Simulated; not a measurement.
# Al$_{5}$HO$_{8}$: dielectric-response calculation

The run: dielectric-response calculation of Al$_{5}$HO$_{8}$ (P6₃mc, 28 atoms in the cell). Method and program: DFT, PBE, plane-wave PAW, default files, scalar-relativistic, no spin polarisation.

It belongs to a series of runs on one base structure; here: electronic dielectric tensor.

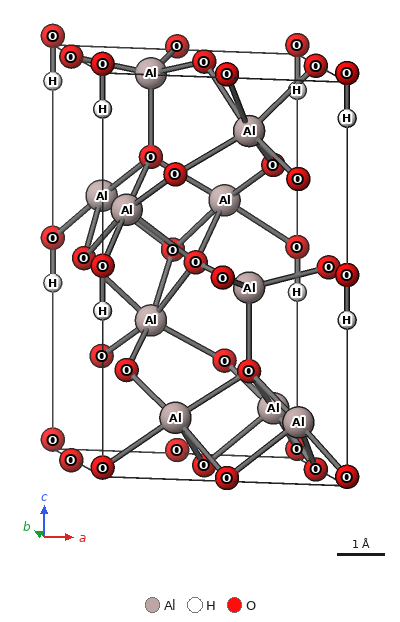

*The structure (ball-and-stick view of the cell of the calculation, seen slightly off an axis).*

### Key numbers

```tsv
quantity	value
outcome	converged
space group (tolerance 0.01 Å)	P6₃mc (186)
electrons treated	128
free energy	−14523.8866 eV
Fermi energy	7.275 eV
gap on the k-point mesh	4.87 eV
largest force (length of the vector)	0.013 eV/Å
ε∞ (xx, yy, zz)	3.21, 3.21, 3.18
Born charges (mean of the diagonal)	Al5, Al6 (3.05 e); Al7, Al8 (2.96 e); Al1, Al2, Al3, Al4, Al9, Al10 (2.87 e); O23, O24 (−1.97 e); O17, O18, O19, O20, O27, O28 (−1.96 e); O13, O14, O15, O16, O25, O26 (−1.95 e), among others
hardware	1 thread of Arm Neoverse V1, 24 GiB of memory available, shared host
wall time	4.6 min
peak memory	1.3 GiB
```

### The input
```yaml
crystal:
  lattice:
    - [5.6153273728, 0.0, 0.0]
    - [-2.8076636864, 4.8630161554, 0.0]
    - [0.0, 0.0, 8.8241]
  atoms:
    - { symbol: Al, position: [0.3314962286, 0.1657481143, 0.1420502164] }
    - { symbol: Al, position: [0.6685037714, 0.8342518857, 0.6420502164] }
    - { symbol: Al, position: [0.8342518857, 0.1657481143, 0.1420502164] }
    - { symbol: Al, position: [0.1657481143, 0.8342518857, 0.6420502164] }
    - { symbol: Al, position: [0.3333333333, 0.6666666667, 0.3484220474] }
    - { symbol: Al, position: [0.6666666667, 0.3333333333, 0.8484220474] }
    - { symbol: Al, position: [0.6666666667, 0.3333333333, 0.4605563698] }
    - { symbol: Al, position: [0.3333333333, 0.6666666667, 0.9605563698] }
    - { symbol: Al, position: [0.8342518857, 0.6685037714, 0.1420502164] }
    - { symbol: Al, position: [0.1657481143, 0.3314962286, 0.6420502164] }
    - { symbol: H, position: [0.0, 0.0, 0.9105991218] }
    - { symbol: H, position: [0.0, 0.0, 0.4105991218] }
    - { symbol: O, position: [0.1658135068, 0.8341864932, 0.2449903127] }
    - { symbol: O, position: [0.8341864932, 0.1658135068, 0.7449903127] }
    - { symbol: O, position: [0.6683729864, 0.8341864932, 0.2449903127] }
    - { symbol: O, position: [0.3316270136, 0.1658135068, 0.7449903127] }
    - { symbol: O, position: [0.0290731946, 0.5145365973, 0.5064511205] }
    - { symbol: O, position: [0.9709268054, 0.4854634027, 0.0064511205] }
    - { symbol: O, position: [0.4854634027, 0.5145365973, 0.5064511205] }
    - { symbol: O, position: [0.5145365973, 0.4854634027, 0.0064511205] }
    - { symbol: O, position: [0.0, 0.0, 0.5225936397] }
    - { symbol: O, position: [0.0, 0.0, 0.0225936397] }
    - { symbol: O, position: [0.6666666667, 0.3333333333, 0.2534338721] }
    - { symbol: O, position: [0.3333333333, 0.6666666667, 0.7534338721] }
    - { symbol: O, position: [0.1658135068, 0.3316270136, 0.2449903127] }
    - { symbol: O, position: [0.8341864932, 0.6683729864, 0.7449903127] }
    - { symbol: O, position: [0.5145365973, 0.0290731946, 0.0064511205] }
    - { symbol: O, position: [0.4854634027, 0.9709268054, 0.5064511205] }
kpoints:
  mp_grid: { grid: [4, 4, 2] }
scf:
  occupations: { method: fixed }
hamiltonian:
  xc: pbe
  pseudopotentials: { kind: paw }
output:
  forces: true
dielectric:
  field_mesh: kpoints
```

Run as:
```bash
dft run input.yaml --threads 1 --pin off --max-ram 3072MiB --backend cpu --events-out ev --progress --plain --runs-dir out
```

### Log
```
Engine: dft, aarch64-unknown-linux-gnu
Pseudopotentials: kind: paw
Pseudopotential: Al, paw, valence charge 3, recommended cutoff 420 eV (normal), Al.paw
Pseudopotential: H, paw, valence charge 1, recommended cutoff 420 eV (normal), H.paw
Pseudopotential: O, paw, valence charge 6, recommended cutoff 420 eV (normal), O.paw
Functional definition: PBE
  parameter kappa = 0.804
  parameter beta = 0.06672455060314922
  exchange = pbe_x(kappa = kappa, mu = beta*pi^2/3)
  correlation = pbe_c(beta = beta)
Crystal: 28 atoms, lattice volume = 240.963 Å³
Basis set: ecut = 420 eV, 4721 PW (Γ), exchange–correlation on 80×80×120 points (8 copies of the dense FFT grid, shifted against one another)
Bands: 92, of which v1, the nominal top of the filled ones, is band 64 counted from 1 (63 counted from 0)
Symmetry: 12 space group operations
k-points: 14 of 32 (irreducible under 2 space group operations, time reversal used)
Non-local potential: Al, projectors of the file, l = 0: 2, l = 1: 2, l = 2: 1
Non-local potential: H, projectors of the file, l = 0: 2, l = 1: 1
Non-local potential: O, projectors of the file, l = 0: 2, l = 1: 2, l = 2: 1
PAW form: soft (Blöchl's): semilocal exchange-correlation on the pseudo side does not see the compensation charge
PAW one-centre angular grid: Al, 110 points (default); XC on 64 Gauss nodes
PAW one-centre angular grid: H, 110 points (default); XC on 64 Gauss nodes
PAW one-centre angular grid: O, 110 points (default); XC on 64 Gauss nodes
Initial density: superposition of atomic densities (neutral atoms: chi_scale 0, normalization atom), corrected by the library's trained network
Initial wavefunctions: pseudopotential atomic-orbital guess
Functional: x = pbe(κ = 0.804, μ = 0.2195149727645171), c = pbe(β = 0.06672455060314922)
SCF iter   1: F=—  HF=-14523.883825 eV  |F-HF|=—  |Δ(HF+E_count)|=         —  Δρ=1.97e-3  dr2=7.86e-3  ethr=1.77e-3  ⟨swp⟩=5.1  Hψ=4579  notcnv=0  defer=364
preconditioner: auto → Resta (q_TF=auto, 2.455 Å⁻¹)  ε∞=3.4  [insulator: Δε(μ)=4.885 eV  Ē_g=17.300 eV  n_scr=54 (ndim 8)  ℏωp=27.1 eV  f_vac=0.000  ε∞_Penn≈3.4]
SCF iter   2: F=—  HF=-14523.886163 eV  |F-HF|=—  |Δ(HF+E_count)|=   2.34e-3  Δρ=1.08e-3  dr2=1.73e-3  ethr=6.14e-6  ⟨swp⟩=2.6  Hψ=2352  notcnv=0  defer=364
SCF iter   3: F=—  HF=-14523.886496 eV  |F-HF|=—  |Δ(HF+E_count)|=   3.33e-4  Δρ=4.06e-4  dr2=4.84e-4  ethr=1.35e-6  ⟨swp⟩=2.4  Hψ=1717  notcnv=0  defer=364
SCF iter   4: F=—  HF=-14523.886529 eV  |F-HF|=—  |Δ(HF+E_count)|=   3.24e-5  Δρ=9.66e-5  dr2=2.24e-5  ethr=3.78e-7  ⟨swp⟩=2.0  Hψ=1670  notcnv=0  defer=364
SCF iter   5: F=—  HF=-14523.886530 eV  |F-HF|=—  |Δ(HF+E_count)|=   7.63e-7  Δρ=4.99e-5  dr2=4.14e-6  ethr=1.75e-8  ⟨swp⟩=2.0  Hψ=1781  notcnv=0  defer=352
SCF iter   6: F=—  HF=-14523.886575 eV  |F-HF|=—  |Δ(HF+E_count)|=   4.56e-5  Δρ=1.38e-5  dr2=3.24e-7  ethr=3.24e-9  ⟨swp⟩=2.0  Hψ=1866  notcnv=0  defer=342
SCF iter   7: F=—  HF=-14523.886575 eV  |F-HF|=—  |Δ(HF+E_count)|=   2.83e-8  Δρ=4.17e-6  dr2=2.63e-8  ethr=2.53e-10  ⟨swp⟩=2.0  Hψ=1685  notcnv=0  defer=342
SCF iter   8: F=—  HF=-14523.886575 eV  |F-HF|=—  |Δ(HF+E_count)|=   1.80e-8  Δρ=1.72e-6  dr2=4.94e-9  ethr=2.05e-11  ⟨swp⟩=2.0  Hψ=1798  notcnv=0  defer=342
SCF iter   9: F=—  HF=-14523.886575 eV  |F-HF|=—  |Δ(HF+E_count)|=  5.82e-10  Δρ=2.58e-7  dr2=1.22e-10  ethr=3.86e-12  ⟨swp⟩=2.0  Hψ=1789  notcnv=0  defer=342
SCF iter  10: F=-14523.886575 eV  HF=-14523.886575 eV  |F-HF|=2.91e-11  |Δ(HF+E_count)|=  1.42e-10  Δρ=1.54e-7  dr2=3.93e-11  ethr=1.00e-12  ⟨swp⟩=22.0  Hψ=9654  notcnv=0
SCF 1 converged in 10 iterations: F = -14523.886575 eV  dr2 = 3.93e-11
  greatest PAW one-centre occupation: 0.862 electrons in one spin orbital (limit 2), on the O atom at site 21 (counted from 0), in its partial waves of l = 0
```

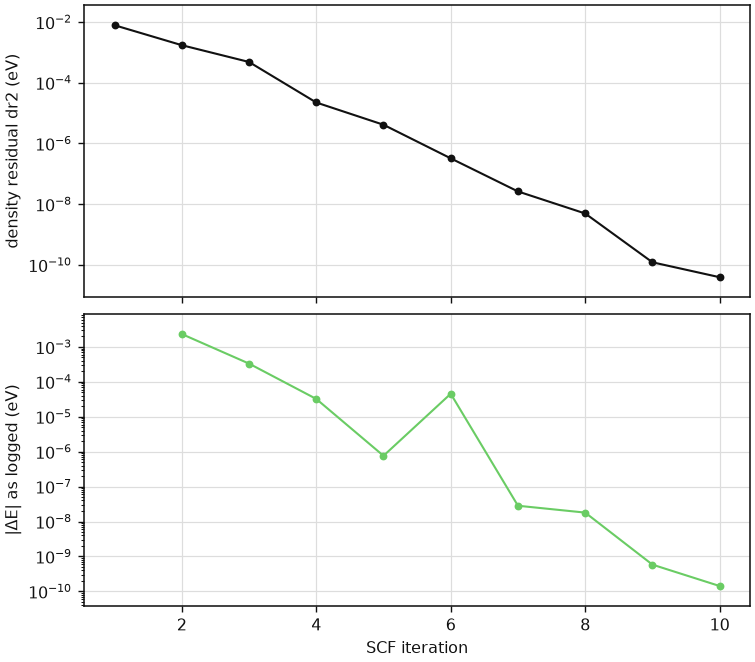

*Convergence of the self-consistent field: density residual dr2 and size of the energy change against the SCF iteration.*

The residual falls at every step.

```
NSCF: frozen V_eff on 2 k-points
DFPT response loops at Γ: preconditioner auto → Resta (q_TF=auto, 2.455 Å⁻¹)  ε∞=3.5 (no band partly filled); β = 1.00, the filter's whole step (`scf.mixing.beta` (0.50) is not read by the response loops at its default; to damp them type it under 1.00, their step now; it binds the ground state too); Broyden in place of MSR1
SCF converged after 10 iterations
Free energy (F): -14523.886575 eV
Harris-Foulkes:  -14523.886575 eV  (|F-HF|=2.91e-11)
Internal energy: -14523.886575 eV  (E = F + TS)
E sigma→0 (E₀):  -14523.886575 eV
Fermi energy:    7.275077 eV
--- Per-component energies (eV) ---
  E_band       = 40.373042
  E_kinetic    = 3148.750904
  E_local      = -5602.051350  (includes V_loc(G=0)·N_el)
  E_nonlocal   = 862.556924
  E_hartree    = 2052.832243
  E_xc         = -1621.045535
  E_vxc        = -1853.652622  (∫ρ·V_xc dr)
  E_paw        = -7213.917076  (= ΣΔE_a)
  E_vpaw       = -620.933419  (= ΣTr[D̂ρ^β])
  E_aug_tail   = 0.037974  (compensation charges beyond the density's cutoff)
  E_ewald      = -6151.050660
  E_smearing   = -0.000000  (= −TS)
  E_closure    = 0.000000  (closes the sum)
  Σ components = -14523.886575   (vs F -14523.886575, Δ=0.00e0)
--- Forces (eV/Å), atoms counted from 1 ---
  atom   1  Al    -0.00138516    -0.00079972     0.00298704
  atom   2  Al     0.00138516     0.00079972     0.00298704
  atom   3  Al     0.00138516    -0.00079972     0.00298704
  atom   4  Al    -0.00138516     0.00079972     0.00298704
  atom   5  Al     0.00000000     0.00000000     0.01276789
  atom   6  Al    -0.00000000     0.00000000     0.01276789
  atom   7  Al     0.00000000    -0.00000000     0.00390550
  atom   8  Al    -0.00000000     0.00000000     0.00390550
  atom   9  Al     0.00000000     0.00159945     0.00298704
  atom  10  Al     0.00000000    -0.00159945     0.00298704
  atom  11  H      0.00000000    -0.00000000     0.00608441
  atom  12  H      0.00000000     0.00000000     0.00608441
  atom  13  O     -0.00072063     0.00041606    -0.00641457
  atom  14  O      0.00072063    -0.00041606    -0.00641457
  atom  15  O      0.00072063     0.00041606    -0.00641457
  atom  16  O     -0.00072063    -0.00041606    -0.00641457
  atom  17  O      0.00348142     0.00201000    -0.00313262
  atom  18  O     -0.00348142    -0.00201000    -0.00313262
  atom  19  O     -0.00348142     0.00201000    -0.00313262
  atom  20  O      0.00348142    -0.00201000    -0.00313262
  atom  21  O     -0.00000000     0.00000000    -0.00384718
  atom  22  O      0.00000000     0.00000000    -0.00384718
  atom  23  O      0.00000000    -0.00000000     0.00087923
  atom  24  O      0.00000000     0.00000000     0.00087923
  atom  25  O      0.00000000    -0.00083211    -0.00641457
  atom  26  O      0.00000000     0.00083211    -0.00641457
  atom  27  O     -0.00000000     0.00401999    -0.00313262
  atom  28  O      0.00000000    -0.00401999    -0.00313262
  max |Σ_I F_I| component: 2.19e-4 eV/Å
--- Band table (eV; the first three rows and the last of 14) ---
  k-point 0: bands = ["-12.7375", "-12.4416", "-11.6752", "-11.4648", "-10.9358", "-10.4625", "-10.1306", "-10.1306", "-10.0469", "-10.0469", "-9.9262", "-9.5838", "-9.1914", "-9.1914", "-9.0900", "-9.0900", "-0.8638", "-0.7694", "-0.1996", "0.5814", "0.5814", "0.7444", "0.8956", "0.8956", "1.5924", "1.8530", "1.8530", "2.0045", "2.0666", "2.0666", "2.3554", "2.5931", "3.7046", "3.7046", "3.7839", "3.7839", "4.2153", "4.4644", "4.4644", "4.6607", "4.8713", "4.8713", "4.9860", "5.0000", "5.1105", "5.1105", "5.1991", "5.1991", "5.3355", "5.4822", "5.4822", "5.5843", "5.5843", "5.8565", "5.9599", "5.9599", "6.0139", "6.0139", "6.2799", "6.8393", "6.9658", "6.9658", "7.2751", "7.2751", "12.1492", "13.9454", "14.6781", "14.7509", "14.9497", "14.9497", "15.4364", "15.4987", "15.7349", "15.7349", "16.3043", "16.6251", "16.6251", "16.7155", "17.5380", "17.5723", "17.5723", "18.1244", "18.8356", "18.8356", "18.8602", "18.9039", "19.2158", "19.2158", "19.2184", "19.2184", "20.2879", "20.3798"]
  k-point 1: bands = ["-12.6020", "-12.6020", "-11.6013", "-11.6013", "-10.6462", "-10.6462", "-10.0908", "-10.0908", "-10.0908", "-10.0908", "-9.7688", "-9.7688", "-9.1388", "-9.1388", "-9.1388", "-9.1388", "-0.7322", "-0.7322", "0.1859", "0.1859", "0.7950", "0.7950", "0.7950", "0.7950", "1.3960", "1.3960", "1.7916", "1.7916", "1.7916", "1.7916", "3.0489", "3.0489", "3.9977", "3.9977", "3.9977", "3.9977", "4.1967", "4.1967", "4.5322", "4.5322", "4.5322", "4.5322", "5.1225", "5.1225", "5.3028", "5.3028", "5.3028", "5.3028", "5.4104", "5.4104", "5.4104", "5.4104", "5.9113", "5.9113", "5.9818", "5.9818", "5.9818", "5.9818", "6.1068", "6.1068", "7.0709", "7.0709", "7.0709", "7.0709", "13.0990", "13.0990", "14.8244", "14.8244", "15.5015", "15.5015", "15.5015", "15.5015", "15.7123", "15.7123", "16.0929", "16.0929", "16.9402", "16.9402", "16.9402", "16.9402", "17.5310", "17.5310", "18.5666", "18.5666", "18.5666", "18.5666", "19.3320", "19.3320", "20.0909", "20.0909", "20.0909", "20.0909"]
  k-point 2: bands = ["-12.6177", "-12.3772", "-11.7121", "-11.4793", "-10.8851", "-10.5051", "-10.3352", "-10.1954", "-10.1619", "-10.0567", "-9.8136", "-9.5294", "-9.2760", "-9.1830", "-9.1621", "-9.0739", "-0.7443", "-0.6353", "0.0714", "0.8718", "0.9053", "1.0678", "1.1687", "1.2745", "1.6539", "1.7787", "1.9883", "2.2382", "2.2666", "2.3869", "2.6082", "2.7103", "3.4187", "3.5263", "3.5629", "3.7630", "3.8652", "4.1090", "4.3135", "4.4465", "4.4773", "4.6263", "4.6516", "4.8127", "4.8277", "5.0060", "5.0609", "5.1387", "5.1801", "5.2749", "5.3187", "5.5270", "5.5556", "5.6773", "5.7562", "5.8188", "5.8733", "5.9977", "6.1623", "6.4222", "6.8450", "6.9589", "6.9856", "7.2251", "13.0253", "14.5147", "15.1112", "15.2086", "15.3251", "15.5399", "15.8929", "15.9930", "16.2391", "16.4024", "16.4257", "16.9455", "17.1551", "17.4230", "17.5511", "17.8796", "18.1565", "18.2181", "18.6465", "18.7723", "18.8839", "18.9509", "19.1997", "19.3069", "19.5847", "19.6918", "19.8982", "20.2913"]
  k-point 13: bands = ["-12.3904", "-12.3904", "-11.6419", "-11.6419", "-10.7723", "-10.7723", "-10.3303", "-10.3303", "-10.1087", "-10.1087", "-9.5821", "-9.5821", "-9.3470", "-9.3470", "-9.1182", "-9.1182", "-0.5473", "-0.5473", "0.6686", "0.6686", "1.3642", "1.3642", "1.7026", "1.7026", "2.1165", "2.1165", "2.2717", "2.2717", "2.4290", "2.4290", "2.7664", "2.7664", "3.1650", "3.1650", "3.4274", "3.4274", "3.7638", "3.7638", "4.0105", "4.0105", "4.3884", "4.3884", "4.4748", "4.4748", "4.6602", "4.6602", "4.9117", "4.9117", "4.9867", "4.9867", "5.2241", "5.2241", "5.3290", "5.3290", "5.6622", "5.6622", "5.8023", "5.8023", "6.4351", "6.4351", "6.7265", "6.7265", "7.0317", "7.0317", "14.6326", "14.6326", "15.4572", "15.4572", "15.8914", "15.8914", "16.5142", "16.5142", "16.9137", "16.9137", "17.2586", "17.2586", "17.5240", "17.5240", "18.1038", "18.1038", "18.4212", "18.4212", "18.7371", "18.7371", "18.9861", "18.9861", "19.3623", "19.3623", "19.6510", "19.6510", "19.8489", "19.8489"]
--- Dielectric response (ions clamped): 2 representative field directions + reference, on 14 of 32 k-points (Σ response iterations 19) ---
  k mesh reduced under 2 symmetry operations, with k and −k counted as one. Each operation leaves every solved perturbation unchanged. A smaller set is not considered because the run solves the response to a homogeneous field
  ε∞ (high-frequency dielectric tensor):
        3.209020     0.000000     0.000000
        0.000000     3.209020     0.000000
        0.000000    -0.000000     3.179013
  Born effective charges Z* (e; rows j = field, columns β = displacement):
    site 0:
         3.01273    0.02435   -0.06061
         0.02435    2.98461   -0.03499
        -0.09712   -0.05607    2.62345
    site 1:
         3.01273    0.02435    0.06061
         0.02435    2.98461    0.03499
         0.09712    0.05607    2.62345
    site 2:
         3.01273   -0.02435    0.06061
        -0.02435    2.98461   -0.03499
         0.09712   -0.05607    2.62345
    site 3:
         3.01273   -0.02435   -0.06061
        -0.02435    2.98461    0.03499
        -0.09712    0.05607    2.62345
    site 4:
         2.97338    0.00000   -0.00000
         0.00000    2.97338   -0.00000
        -0.00000    0.00000    3.21599
    site 5:
         2.97338    0.00000   -0.00000
         0.00000    2.97338   -0.00000
        -0.00000    0.00000    3.21599
    site 6:
         2.86896    0.00000   -0.00000
         0.00000    2.86896   -0.00000
        -0.00000    0.00000    3.13594
    site 7:
         2.86896    0.00000   -0.00000
         0.00000    2.86896   -0.00000
        -0.00000    0.00000    3.13594
    site 8:
         2.97055    0.00000   -0.00000
         0.00000    3.02680    0.06999
        -0.00000    0.11215    2.62345
    site 9:
         2.97055    0.00000   -0.00000
         0.00000    3.02680   -0.06999
        -0.00000   -0.11215    2.62345
    site 10:
         0.55955    0.00000   -0.00000
         0.00000    0.55955   -0.00000
        -0.00000    0.00000    1.07282
    site 11:
         0.55955    0.00000   -0.00000
         0.00000    0.55955   -0.00000
        -0.00000    0.00000    1.07282
    site 12:
        -2.05249    0.05668   -0.22882
         0.05668   -1.98704    0.13211
        -0.26288    0.15178   -1.80463
    site 13:
        -2.05249    0.05668    0.22882
         0.05668   -1.98704   -0.13211
         0.26288   -0.15178   -1.80463
    site 14:
        -2.05249   -0.05668    0.22882
        -0.05668   -1.98704    0.13211
         0.26288    0.15178   -1.80463
    site 15:
        -2.05249   -0.05668   -0.22882
        -0.05668   -1.98704   -0.13211
        -0.26288   -0.15178   -1.80463
    site 16:
        -2.06244   -0.16233   -0.04782
        -0.16233   -1.87499   -0.02761
        -0.03406   -0.01966   -1.92848
    site 17:
        -2.06244   -0.16233    0.04782
        -0.16233   -1.87499    0.02761
         0.03406    0.01966   -1.92848
    site 18:
        -2.06244    0.16233    0.04782
         0.16233   -1.87499   -0.02761
         0.03406   -0.01966   -1.92848
    site 19:
        -2.06244    0.16233   -0.04782
         0.16233   -1.87499    0.02761
        -0.03406    0.01966   -1.92848
    site 20:
        -1.57744    0.00000   -0.00000
         0.00000   -1.57744   -0.00000
        -0.00000    0.00000   -1.90589
    site 21:
        -1.57744    0.00000   -0.00000
         0.00000   -1.57744   -0.00000
        -0.00000    0.00000   -1.90589
    site 22:
        -1.85503    0.00000   -0.00000
         0.00000   -1.85503   -0.00000
        -0.00000    0.00000   -2.18991
    site 23:
        -1.85503    0.00000   -0.00000
         0.00000   -1.85503   -0.00000
        -0.00000    0.00000   -2.18991
    site 24:
        -1.95432    0.00000   -0.00000
         0.00000   -2.08521   -0.26421
        -0.00000   -0.30355   -1.80463
    site 25:
        -1.95432    0.00000   -0.00000
         0.00000   -2.08521    0.26421
        -0.00000    0.30355   -1.80463
    site 26:
        -1.78127    0.00000   -0.00000
         0.00000   -2.15616   -0.05521
        -0.00000   -0.03933   -1.92848
    site 27:
        -1.78127    0.00000   -0.00000
         0.00000   -2.15616    0.05521
        -0.00000    0.03933   -1.92848
  Z* charge neutrality: 5.205e-6 e pre-enforcement
  k-mesh period / interband length: 17.6 Å / 1.23 Å = 14.34 at k = (0.0000, 0.0000, 0.0000), direct gap 4.874 eV — 14 or more, which is no proof of convergence
```
